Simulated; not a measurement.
## Run report: GdBi2BrO4, molecular dynamics (part 1 of 5)

The run: molecular dynamics of GdBi2BrO4 (disordered cell, 16 atoms in the cell). Method and program: DFT PBE, scalar-relativistic, plane waves, PAW, spin-polarised.

The structure derives from an entry of the Crystallography Open Database. It belongs to a series of runs on one base structure; here: melt, thermostat set to 3300 K. Figures and captions count atoms from 1; the log counts them from 0 in places.

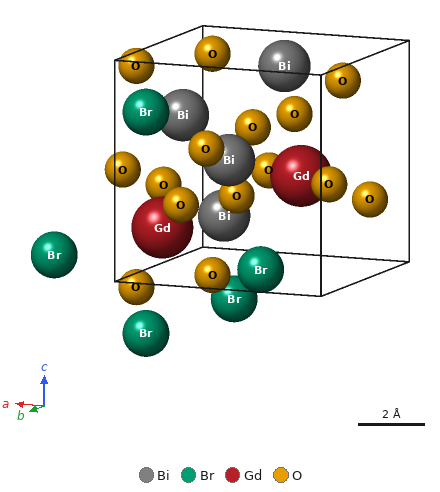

*The starting structure (spheres-only view of the cell of the calculation, seen at an oblique angle; bonded neighbours outside the cell are drawn too). An atom can appear more than once, as a periodic image.*

Input:
```yaml
crystal:
  lattice:
    - [6.8035037956, 0.0, 0.0]
    - [0.0, 6.8035037956, 0.0]
    - [0.0, 0.0, 6.8035037956]
  atoms:
    - { symbol: Bi, position: [0.5494871631, 0.7563079488, 0.5410979564] }
    - { symbol: Bi, position: [0.8886604875, 0.0177023492, 0.1527867157] }
    - { symbol: Bi, position: [-0.047358539, 0.3362458622, 0.6518694092] }
    - { symbol: Bi, position: [0.4884159839, 0.2715872667, 0.894714427] }
    - { symbol: Br, position: [0.9415704308, 0.7805082733, 0.7357663272] }
    - { symbol: Br, position: [0.396530829, 0.7559916412, 0.0564099046] }
    - { symbol: Gd, position: [0.4112119408, 0.2633135887, 0.402058422], spin: 7.52 }
    - { symbol: Gd, position: [0.9797644273, 0.5055392197, 0.1687380553], spin: 7.52 }
    - { symbol: O, position: [0.8168796795, 0.3177622979, 0.9355889541] }
    - { symbol: O, position: [0.1756486122, 0.49547176, 0.4161045669] }
    - { symbol: O, position: [0.7935400879, 0.7312737891, 0.3184207822] }
    - { symbol: O, position: [0.1802521226, 0.3303130369, 0.8584938255] }
    - { symbol: O, position: [0.1379498018, 0.1212191578, 0.2916109198] }
    - { symbol: O, position: [0.7288056491, 0.2511660244, 0.2896867642] }
    - { symbol: O, position: [0.5235894779, 0.0747763234, 0.6447689502] }
    - { symbol: O, position: [0.5636932256, 0.4531703212, 0.6413665857] }
basis:
  ecutwfc: 420
kpoints:
  mp_grid: { grid: [1, 1, 1] }
hamiltonian:
  xc: pbe
scf:
  occupations: { method: gaussian, width: 0.1 }
  lower_state_search: "off"
  convergence: { dr2_threshold: 1.0e-06 }
output:
  forces: true
  stress: true
  eigenvalues: true
  populations: true
magnetization:
  spin_polarized: true
md:
  timestep: 2.0
  n_steps: 240
  ensemble: nvt_langevin
  friction: 0.04
  temperature: 3300
  initial_velocities: maxwell_boltzmann
  seed: 629279
```

Machine: 8 threads of Arm Neoverse V2, 24 GiB of memory available, shared host.

Run as:
```bash
dft run input.yaml --threads 8 --pin off --max-ram 14336MiB --backend cpu --events-out ev --progress --plain --runs-dir out
```

The program's output:
```
Warning: md: disabling space-group detection — thermal motion breaks the input geometry's symmetry, so no spatial operation reduces the k-mesh or symmetrises the density; time reversal is kept, so that k and −k are solved as one point where they differ and the mesh holds both, and exact exchange and, on two spinor components, a DFT+U term hold to it where the run has them: on two components no moment then forms, and a state that bears one, which a typed moment (crystal.atoms[].spin; refused beside efield: under a hybrid functional) reaches, can lie lower, under hf by electronvolts; crystal.symmetry.detect: false (a key that needs symmetry detection or time reversal refuses this as the deck is read) with time_reversal: false beside it drops time reversal too
Warning: scf.convergence.dr2_threshold = 1e-6 eV is looser than this run's default, which is 1e-7 eV or tighter. The error in the forces grows as the threshold's square root, so leave the key out unless less accurate forces are enough
Warning: output.stress: scf.convergence.dr2_threshold = 1e-6 eV is looser than the 1.6e-9 eV advised for a printed stress (1e-10 eV for each atom of the cell: 16). What an SCF threshold leaves in a stress goes as its square root, and in the free energy as the threshold itself, and one threshold admits the most on a small cell: of the crystals measured, under no hybrid functional and no lock of the moments, on runs that ended without the residual-converged pass, on stresses that held no estimate of that error, the worst erred by over 100 MPa in a component at 1e-7 eV an atom and by under 5 at 1e-10. Set scf.convergence.dr2_threshold to 1.6e-9 eV or tighter. The threshold is an SCF's pass mark: one that does not reach it within its budget of iterations ends unconverged, or closes short of it on a stop that the run arms, and scf.convergence.dr2_threshold's page says what that costs each kind of run
Gd: projections on atomic orbitals take those of the free atom [Kr 4d10] 4f7 5s2 5p6 5d1 6s2, of charge +0.00 (hamiltonian.pseudopotentials.projection_atoms); the dataset's partial waves leave at most 2.5e-4 of an orbital's norm unspanned inside its sphere
Engine: dft, aarch64-unknown-linux-gnu
Pseudopotentials: kind: paw
Pseudopotential: Bi, paw, valence charge 15, recommended cutoff 420 eV (normal), Bi.paw
Pseudopotential: Br, paw, valence charge 7, recommended cutoff 420 eV (normal), Br.paw
Pseudopotential: Gd, paw, valence charge 18, recommended cutoff 420 eV (normal), Gd.paw
Pseudopotential: O, paw, valence charge 6, recommended cutoff 420 eV (normal), O.paw
Functional definition: PBE
  parameter kappa = 0.804
  parameter beta = 0.06672455060314922
  exchange = pbe_x(kappa = kappa, mu = beta*pi^2/3)
  correlation = pbe_c(beta = beta)
Crystal: 16 atoms, lattice volume = 314.918 Å³
Basis set: ecut = 420 eV, 6187 PW (Γ), exchange–correlation on 96×96×96 points (8 copies of the dense FFT grid, shifted against one another)
Bands: 104, of which v1, the nominal top of the filled ones, is band 79 counted from 1 (78 counted from 0)
Symmetry: 1 space group operations
k-points: 1
Non-local potential: Bi, projectors of the file, l = 0: 2, l = 1: 2, l = 2: 2, l = 3: 2
Non-local potential: Br, projectors of the file, l = 0: 2, l = 1: 2, l = 2: 2
Non-local potential: Gd, projectors of the file, l = 0: 3, l = 1: 2, l = 2: 2, l = 3: 3
Non-local potential: O, projectors of the file, l = 0: 2, l = 1: 2, l = 2: 1
PAW form: soft (Blöchl's): semilocal exchange-correlation on the pseudo side does not see the compensation charge
PAW one-centre angular grid: Bi, 590 points (default); XC on 64 Gauss nodes
PAW one-centre angular grid: Br, 110 points (default); XC on 64 Gauss nodes
PAW one-centre angular grid: Gd, 590 points (default); XC on 64 Gauss nodes
PAW one-centre angular grid: O, 110 points (default); XC on 64 Gauss nodes
Initial density: superposition of atomic densities (chi_scale 0.1, normalization cell, long waves kept (reshape's long-wave potential 0.12 eV rms))
Starting moments: Σ|m| = 15.04 μB on 2 of 16 sites
Initial wavefunctions: pseudopotential atomic-orbital guess
Functional: x = pbe(κ = 0.804, μ = 0.2195149727645171), c = pbe(β = 0.06672455060314922)
SCF iter   1: F=—  HF=-78401.824086 eV  |F-HF|=—  |Δ(HF+E_count)|=         —  Δρ=4.00e-1 (↑1.31e-1 ↓4.00e-1)  dr2=1.26e3  dr2_m=6.32e1  M=0.839 μB ∫|m|=1.668 μB  β_m=0.02  ethr=3.10e-3  ⟨swp⟩=6.0  Hψ=735  notcnv=0
Mixer restart at iter 1: flushing history
preconditioner: auto → Kerker (q_TF=auto, 2.432 Å⁻¹)  [metal: Δε(μ)=0.033 eV  Ē_g=14.722 eV  σ=0.100 eV  W_gap=0.18  n_scr=80 (ndim 8)  ℏωp=26.0 eV  f_vac=0.022  D(μ)=15.41/eV (n_scr^D=146)]
spin=Collinear: Kerker preconditioning applied to the charge; magnetization (m = ρ↑ − ρ↓) channel mixes plain (no charge-response kernel on spin).
SCF iter   2: F=—  HF=-78374.265858 eV  |F-HF|=—  |Δ(HF+E_count)|=    2.76e1  Δρ=3.37e-1 (↑1.20e-1 ↓3.37e-1)  dr2=9.62e2  dr2_m=4.27e1  M=2.641 μB ∫|m|=3.113 μB  β_m=0.03  ethr=3.10e-3  ⟨swp⟩=3.0  Hψ=394  notcnv=0  defer=30
Mixer restart at iter 2: flushing history
SCF iter   3: F=—  HF=-78362.784440 eV  |F-HF|=—  |Δ(HF+E_count)|=    1.15e1  Δρ=1.07e-1 (↑1.03e-1 ↓1.07e-1)  dr2=2.32e1  dr2_m=2.99e1  M=13.959 μB ∫|m|=14.079 μB  β_m=1.00  ethr=3.10e-3  ⟨swp⟩=2.5  Hψ=402  notcnv=0  defer=26
SCF iter   4: F=—  HF=-78363.491583 eV  |F-HF|=—  |Δ(HF+E_count)|=   7.07e-1  Δρ=3.36e-1 (↑5.52e-2 ↓3.36e-1)  dr2=6.49e2  dr2_m=6.87e1  M=4.707 μB ∫|m|=5.270 μB  β_m=0.03  ethr=3.10e-3  ⟨swp⟩=3.0  Hψ=443  notcnv=0  defer=28
Mixer restart at iter 4: flushing history
SCF iter   5: F=—  HF=-78356.421712 eV  |F-HF|=—  |Δ(HF+E_count)|=    7.07e0  Δρ=2.94e-2 (↑2.85e-2 ↓2.94e-2)  dr2=1.34e1  dr2_m=1.33e0  M=13.999 μB ∫|m|=14.012 μB  β_m=0.20  ethr=3.10e-3  ⟨swp⟩=2.5  Hψ=350  notcnv=0  defer=26
Mixer restart at iter 5: flushing history
SCF iter   6: F=—  HF=-78356.823690 eV  |F-HF|=—  |Δ(HF+E_count)|=   4.02e-1  Δρ=2.62e-2 (↑2.55e-2 ↓2.62e-2)  dr2=1.19e1  dr2_m=9.66e-1  M=14.000 μB ∫|m|=14.012 μB  β_m=0.34  ethr=3.10e-3  ⟨swp⟩=1.5  Hψ=252  notcnv=0  defer=26
Mixer restart at iter 6: flushing history
SCF iter   7: F=—  HF=-78357.627993 eV  |F-HF|=—  |Δ(HF+E_count)|=   8.04e-1  Δρ=2.23e-2 (↑2.15e-2 ↓2.23e-2)  dr2=1.01e1  dr2_m=5.65e-1  M=14.000 μB ∫|m|=14.013 μB  β_m=0.54  ethr=3.10e-3  ⟨swp⟩=1.5  Hψ=196  notcnv=0  defer=26
Mixer restart at iter 7: flushing history
SCF iter   8: F=—  HF=-78358.891177 eV  |F-HF|=—  |Δ(HF+E_count)|=    1.26e0  Δρ=1.74e-2 (↑1.71e-2 ↓1.74e-2)  dr2=8.01e0  dr2_m=2.21e-1  M=14.000 μB ∫|m|=14.014 μB  β_m=0.82  ethr=3.10e-3  ⟨swp⟩=1.5  Hψ=196  notcnv=0  defer=26
Mixer restart at iter 8: flushing history
SCF iter   9: F=—  HF=-78360.515623 eV  |F-HF|=—  |Δ(HF+E_count)|=    1.62e0  Δρ=1.33e-2 (↑1.33e-2 ↓1.30e-2)  dr2=5.74e0  dr2_m=5.17e-2  M=14.000 μB ∫|m|=14.016 μB  β_m=1.00  ethr=3.10e-3  ⟨swp⟩=1.5  Hψ=196  notcnv=0  defer=26
SCF iter  10: F=—  HF=-78361.328580 eV  |F-HF|=—  |Δ(HF+E_count)|=   8.13e-1  Δρ=7.30e-3 (↑7.30e-3 ↓7.24e-3)  dr2=5.86e-1  dr2_m=8.28e-2  M=14.000 μB ∫|m|=14.042 μB  β_m=0.30  ethr=3.10e-3  ⟨swp⟩=3.5  Hψ=435  notcnv=0  defer=23
Mixer restart at iter 10: flushing history
spin-set hold released at iteration 10 (site moments contracting): the magnetisation degrees of freedom join the quasi-Newton model from the next iteration; the mixer history was flushed
SCF iter  11: F=—  HF=-78362.258762 eV  |F-HF|=—  |Δ(HF+E_count)|=   9.30e-1  Δρ=6.24e-3 (↑4.22e-3 ↓6.24e-3)  dr2=4.27e-1  dr2_m=4.39e-2  M=14.000 μB ∫|m|=14.049 μB  β_m=0.64  ethr=3.71e-4  ⟨swp⟩=2.0  Hψ=234  notcnv=0  defer=23
SCF iter  12: F=—  HF=-78363.263212 eV  |F-HF|=—  |Δ(HF+E_count)|=    1.00e0  Δρ=5.26e-3 (↑4.17e-3 ↓5.26e-3)  dr2=3.67e-1  dr2_m=1.63e-3  M=14.000 μB ∫|m|=14.035 μB  β_m=0.51  ethr=2.70e-4  ⟨swp⟩=2.5  Hψ=371  notcnv=0  defer=23
SCF iter  13: F=—  HF=-78363.167017 eV  |F-HF|=—  |Δ(HF+E_count)|=   9.62e-2  Δρ=1.26e-3 (↑1.26e-3 ↓1.21e-3)  dr2=1.09e-1  dr2_m=2.49e-4  M=14.000 μB ∫|m|=14.053 μB  β_m=0.76  ethr=2.33e-4  ⟨swp⟩=2.5  Hψ=342  notcnv=0  defer=23
SCF iter  14: F=—  HF=-78363.157216 eV  |F-HF|=—  |Δ(HF+E_count)|=   9.80e-3  Δρ=9.21e-4 (↑9.02e-4 ↓9.21e-4)  dr2=4.72e-2  dr2_m=2.84e-5  M=14.000 μB ∫|m|=14.054 μB  β_m=0.88  ethr=6.89e-5  ⟨swp⟩=2.0  Hψ=210  notcnv=0  defer=23
SCF iter  15: F=—  HF=-78363.153383 eV  |F-HF|=—  |Δ(HF+E_count)|=   3.83e-3  Δρ=1.13e-3 (↑1.13e-3 ↓1.08e-3)  dr2=1.84e-2  dr2_m=6.00e-5  M=14.000 μB ∫|m|=14.053 μB  β_m=0.70  ethr=2.99e-5  ⟨swp⟩=2.0  Hψ=361  notcnv=0  defer=23
SCF iter  16: F=—  HF=-78363.148972 eV  |F-HF|=—  |Δ(HF+E_count)|=   4.41e-3  Δρ=2.31e-4 (↑2.31e-4 ↓2.15e-4)  dr2=1.27e-3  dr2_m=2.60e-5  M=14.000 μB ∫|m|=14.054 μB  β_m=0.83  ethr=1.16e-5  ⟨swp⟩=2.0  Hψ=320  notcnv=0  defer=23
SCF iter  17: F=—  HF=-78363.149237 eV  |F-HF|=—  |Δ(HF+E_count)|=   2.66e-4  Δρ=1.54e-4 (↑1.50e-4 ↓1.54e-4)  dr2=5.37e-4  dr2_m=1.39e-6  M=14.000 μB ∫|m|=14.054 μB  β_m=0.83  ethr=8.03e-7  ⟨swp⟩=2.0  Hψ=386  notcnv=0  defer=23
SCF iter  18: F=—  HF=-78363.149237 eV  |F-HF|=—  |Δ(HF+E_count)|=   1.14e-7  Δρ=1.07e-4 (↑1.06e-4 ↓1.07e-4)  dr2=2.32e-4  dr2_m=1.49e-7  M=14.000 μB ∫|m|=14.055 μB  β_m=0.88  ethr=3.40e-7  ⟨swp⟩=2.0  Hψ=341  notcnv=0  defer=23
SCF iter  19: F=—  HF=-78363.149249 eV  |F-HF|=—  |Δ(HF+E_count)|=   1.13e-5  Δρ=4.72e-5 (↑4.62e-5 ↓4.72e-5)  dr2=6.40e-5  dr2_m=1.89e-7  M=14.000 μB ∫|m|=14.054 μB  β_m=0.83  ethr=1.47e-7  ⟨swp⟩=2.0  Hψ=265  notcnv=0  defer=23
SCF iter  20: F=—  HF=-78363.149249 eV  |F-HF|=—  |Δ(HF+E_count)|=   3.58e-7  Δρ=3.38e-5 (↑3.38e-5 ↓3.27e-5)  dr2=2.14e-5  dr2_m=2.54e-8  M=14.000 μB ∫|m|=14.054 μB  β_m=0.84  ethr=4.05e-8  ⟨swp⟩=2.0  Hψ=285  notcnv=0  defer=23
SCF iter  21: F=—  HF=-78363.149249 eV  |F-HF|=—  |Δ(HF+E_count)|=   5.39e-7  Δρ=1.64e-5 (↑1.64e-5 ↓1.60e-5)  dr2=5.93e-6  dr2_m=2.93e-8  M=14.000 μB ∫|m|=14.054 μB  β_m=0.89  ethr=1.35e-8  ⟨swp⟩=2.0  Hψ=279  notcnv=0  defer=23
SCF iter  22: F=—  HF=-78363.149249 eV  |F-HF|=—  |Δ(HF+E_count)|=   4.05e-7  Δρ=7.17e-6 (↑7.17e-6 ↓6.98e-6)  dr2=1.07e-6  dr2_m=2.82e-9  M=14.000 μB ∫|m|=14.054 μB  β_m=0.86  ethr=3.76e-9  ⟨swp⟩=2.0  Hψ=261  notcnv=0  defer=23
SCF iter  23: F=-78363.149249 eV  HF=-78363.149249 eV  |F-HF|=2.79e-7  |Δ(HF+E_count)|=   3.26e-8  Δρ=4.65e-6 (↑4.65e-6 ↓4.47e-6)  dr2=4.85e-7  dr2_m=1.58e-9  M=14.000 μB ∫|m|=14.054 μB  ethr=6.33e-10  ⟨swp⟩=13.5  Hψ=1066  notcnv=0
SCF 1 converged in 23 iterations: F = -78363.149249 eV  dr2 = 4.85e-7
  greatest PAW one-centre occupation: 0.999 electrons in one spin orbital (limit 2), on the Gd atom at site 6 (counted from 0), in its partial waves of l = 0
md step     0: t =     0.00 fs  T =  3093.8 K  F+E_penalty+E_count = -78363.14924878 eV  E_kin = 6.398370 eV  P_inst = 3.8007 GPa  (23 SCF iters)
Initial density: handed on by an earlier stage of this run
Starting moments: Σ|m| = 15.04 μB on 2 of 16 sites; this step starts from the density that it was given
Initial wavefunctions: those handed on with the density
iter 1 solved again at ethr=2.27e-5 eV; its pass at ethr=3.10e-3 eV (dr2=3.59e-2 eV) is discarded
SCF iter   1: F=—  HF=-78363.056906 eV  |F-HF|=—  |Δ(HF+E_count)|=         —  Δρ=4.86e-3 (↑4.30e-3 ↓4.86e-3)  dr2=3.72e-2  dr2_m=4.77e-2  M=14.000 μB ∫|m|=14.054 μB  β_m=0.30  ethr=2.27e-5  ⟨swp⟩=2.5  Hψ=964  notcnv=0
preconditioner: auto → Resta (q_TF=auto, 2.432 Å⁻¹)  ε∞=3.9  [insulator: Δε(μ)=2.687 eV  Ē_g=15.242 eV  σ=0.100 eV  W_gap=1.00  n_scr=80 (ndim 8)  ℏωp=26.0 eV  f_vac=0.059  D(μ)=0.00/eV (n_scr^D=0)  ε∞_Penn≈3.9]
spin=Collinear: Resta preconditioning applied to the charge; magnetization (m = ρ↑ − ρ↓) channel mixes plain (no charge-response kernel on spin).
SCF iter   2: F=—  HF=-78363.060581 eV  |F-HF|=—  |Δ(HF+E_count)|=   3.67e-3  Δρ=3.45e-3 (↑3.06e-3 ↓3.45e-3)  dr2=1.56e-2  dr2_m=2.48e-2  M=14.000 μB ∫|m|=14.054 μB  β_m=0.62  ethr=2.27e-5  ⟨swp⟩=2.0  Hψ=210  notcnv=0
SCF iter   3: F=—  HF=-78363.069185 eV  |F-HF|=—  |Δ(HF+E_count)|=   8.60e-3  Δρ=9.71e-4 (↑9.59e-4 ↓9.71e-4)  dr2=9.38e-3  dr2_m=4.94e-4  M=14.000 μB ∫|m|=14.054 μB  β_m=0.52  ethr=9.86e-6  ⟨swp⟩=2.0  Hψ=382  notcnv=0
SCF iter   4: F=—  HF=-78363.067446 eV  |F-HF|=—  |Δ(HF+E_count)|=   1.74e-3  Δρ=1.47e-4 (↑1.47e-4 ↓1.41e-4)  dr2=2.31e-4  dr2_m=1.25e-5  M=14.000 μB ∫|m|=14.055 μB  β_m=0.73  ethr=5.94e-6  ⟨swp⟩=2.0  Hψ=291  notcnv=0
SCF iter   5: F=—  HF=-78363.067506 eV  |F-HF|=—  |Δ(HF+E_count)|=   5.97e-5  Δρ=1.11e-4 (↑1.11e-4 ↓1.10e-4)  dr2=1.53e-4  dr2_m=3.06e-7  M=14.000 μB ∫|m|=14.055 μB  β_m=0.60  ethr=1.46e-7  ⟨swp⟩=2.5  Hψ=367  notcnv=0
SCF iter   6: F=—  HF=-78363.067474 eV  |F-HF|=—  |Δ(HF+E_count)|=   3.18e-5  Δρ=2.59e-5 (↑2.42e-5 ↓2.59e-5)  dr2=9.28e-6  dr2_m=3.39e-7  M=14.000 μB ∫|m|=14.055 μB  β_m=0.78  ethr=9.71e-8  ⟨swp⟩=2.0  Hψ=320  notcnv=0
SCF iter   7: F=—  HF=-78363.067479 eV  |F-HF|=—  |Δ(HF+E_count)|=   4.66e-6  Δρ=1.42e-5 (↑1.41e-5 ↓1.42e-5)  dr2=2.85e-6  dr2_m=5.46e-8  M=14.000 μB ∫|m|=14.055 μB  β_m=0.86  ethr=5.88e-9  ⟨swp⟩=2.0  Hψ=302  notcnv=0
SCF iter   8: F=—  HF=-78363.067481 eV  |F-HF|=—  |Δ(HF+E_count)|=   1.56e-6  Δρ=1.52e-5 (↑1.52e-5 ↓1.48e-5)  dr2=2.86e-6  dr2_m=5.04e-9  M=14.000 μB ∫|m|=14.055 μB  β_m=0.68  ethr=6.33e-10  ⟨swp⟩=7.5  Hψ=904  notcnv=0
SCF iter   9: F=-78363.067480 eV  HF=-78363.067480 eV  |F-HF|=4.51e-8  |Δ(HF+E_count)|=   3.91e-7  Δρ=2.12e-6 (↑2.12e-6 ↓2.09e-6)  dr2=6.65e-8  dr2_m=5.74e-10  M=14.000 μB ∫|m|=14.055 μB  ethr=6.33e-10  ⟨swp⟩=3.0  Hψ=735  notcnv=0
SCF 2 converged in 9 iterations: F = -78363.067480 eV  dr2 = 6.65e-8
[... from here on the iterations of each SCF are left out, up to the last one ...]
md step     1: t =     2.00 fs  T =  2565.8 K  F+E_penalty+E_count = -78363.06748020 eV  E_kin = 5.306534 eV  P_inst = 3.8137 GPa  (9 SCF iters)
[... from here on the SCF iterations and repeated set-up lines of each step are left out, up to the last step ...]
SCF 3 converged in 9 iterations: F = -78362.886506 eV  dr2 = 5.03e-8
```

Time and hardware: the PBE dynamics run behind this (16 atoms in its input) took 4.5 min (wall time) on 8 threads of Arm Neoverse V2. The machine was shared, so the time is rough. The program was a development build.
